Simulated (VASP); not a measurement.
# Ga: density of states

Ga, monoclinic, space group P2₁/m (No. 11), with a = 2.778 Å, b = 3.282 Å, c = 4.210 Å and β = 108.6°. An LDA calculation with spin–orbit coupling by VASP (13 × 10 × 9 k-points). The cell is a computed one from the Materials Project. Zero is the Fermi level.

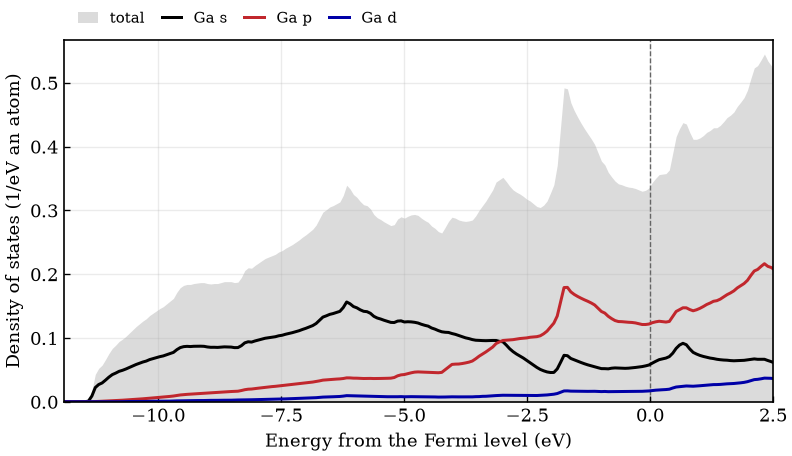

At the Fermi level there are 0.34 states per eV and atom. From about −11.4 eV up to zero the filled states follow one another without a break and hold 3 electrons an atom; taken together they are a mix of Ga s (35 %) and Ga p (20 %). The uppermost eV alone is mainly Ga p (about 35 %). The run's other 10 electrons an atom lie deeper. The curves by orbital and the shares of the total count only what lies inside spheres round the atoms; the rest lies between them. Ga normally takes another structure (Cmce).

The underlying crystal structure is not the ambient form of Ga, or its cell was measured under non-ambient conditions.

Measured cost: 7.4 min on 2 MPI ranks of AMD EPYC 7R43 (Zen 3), shared host (VASP, SCF and DOS, LDA, spin-orbit, Ga, 2 atoms, k-mesh 13×10×9, cutoff 400 eV).
